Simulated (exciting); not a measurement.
# X-ray absorption near the C K edge of MgCO₃ from the Bethe–Salpeter equation

Magnesite (MgCO₃), trigonal, space group R3̄c (No. 167); a = 4.633 Å and c = 15.016 Å. The absorbing C atom has three O at 1.29 Å as nearest neighbours. The C K edge comes from the Bethe–Salpeter equation on LDA bands in exciting, an all-electron program, with 32 empty bands on 3 × 3 × 3 k-points and a Lorentzian half width of 0.45 eV. The curves differ in how much of the interaction between the excited electron and the core hole they keep.

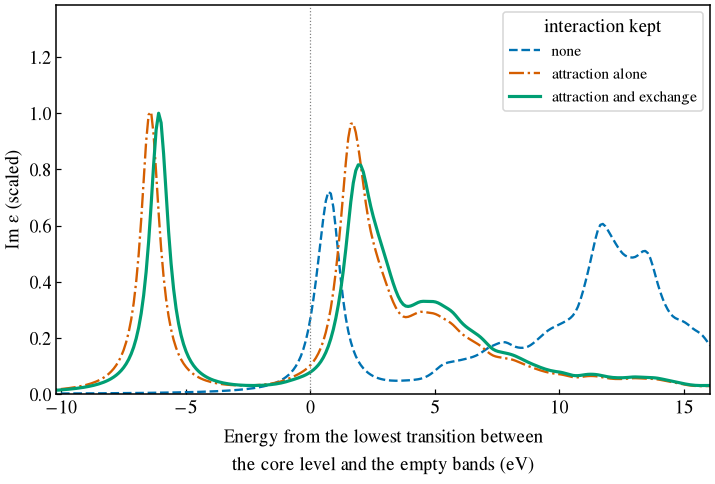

In the range drawn the curve without any interaction is highest at 0.8 eV, the one with the full interaction at −6.1 eV. Of the absorption drawn, the part below 3 eV rises from 26 to 59 %: the attraction between the electron and the hole moves weight down. The maximum at −6.1 eV lies under the onset: there the electron is bound to the core hole. On 27 k-points such energies aren't converged. The exchange part pushes the other way: without it the part below 3 eV would be 64 %. With 27 k-points the small features at higher energy aren't all real. The computed onset is no measured edge energy, so only energy differences are shown.

Wall times in the study that this comes from, which may hold more runs than are used here (exciting, LDA, LAPW, MgCO3, 10 atoms, k-mesh 3×3×3), on shared hosts:

| run | empty bands | hardware | runs | wall time |
| --- | --- | --- | --- | --- |
| SCF | – | 2 MPI ranks of Arm Neoverse N1 | 2 | 10 to 12 min each |
| core-level BSE | 32 | 2 MPI ranks of Arm Neoverse N1 | 1 | 48 min |
| independent-particle core spectrum, from stored matrix elements | 32 | 2 threads of Arm Neoverse N1 | 1 | 3 s |
| core-level BSE without exchange, from stored matrix elements | 32 | 2 threads of Arm Neoverse N1 | 1 | 12 s |

Each time is that of one step. Some steps read the files of earlier runs, which need not all be listed here.
